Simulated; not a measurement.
# Phonons of hexagonal BN under compression and expansion

BN, hexagonal, space group P6₃/mmc (No. 194), with a = 2.488 Å and c = 6.492 Å. Phonons computed with LDA in the unnamed code at this volume V and at 0.97 and 1.03 V.

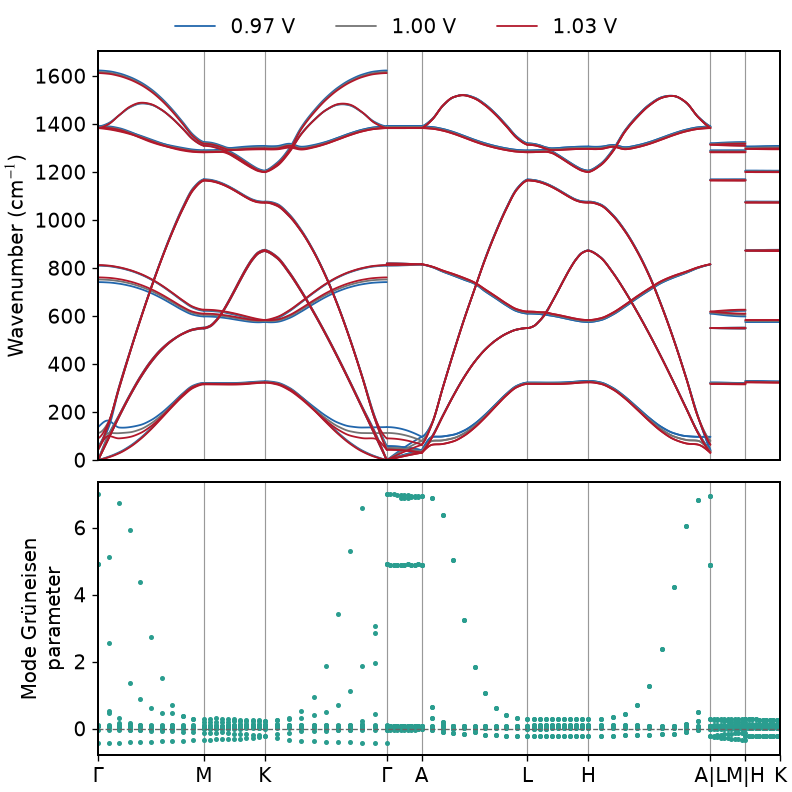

From 97 to 103 % of the volume the highest frequency goes from 1623 cm⁻¹ to 1612 cm⁻¹. Not every branch softens on expansion: branch 6 between L and A, about 40 % of the way from L hardens. The lower panel gives the mode Grüneisen parameters, −d ln ω / d ln V, one dot for each branch and wavevector. Their median on this path is 0.08. The lowest, −0.4, is negative: that mode hardens when the crystal expands.

Measured cost of this study's runs, whether or not they are used above (unnamed code, LDA, BN, 4 atoms, cutoff 420 eV), all on 4 threads of Arm Neoverse V2, shared host:

| run | k-mesh | q-mesh | runs | wall time |
| --- | --- | --- | --- | --- |
| SCF | 9×9×4 | – | 1 | 0.85 s |
| cell relaxation | 12×12×4 | – | 4 | 2.2 to 3.1 s each |
| DFPT phonons and Raman tensors | 12×12×4 | – | 1 | 94 s |
| DFPT phonons | 12×12×4 | 6×6×2 | 3 | 1.8 to 1.9 min each |
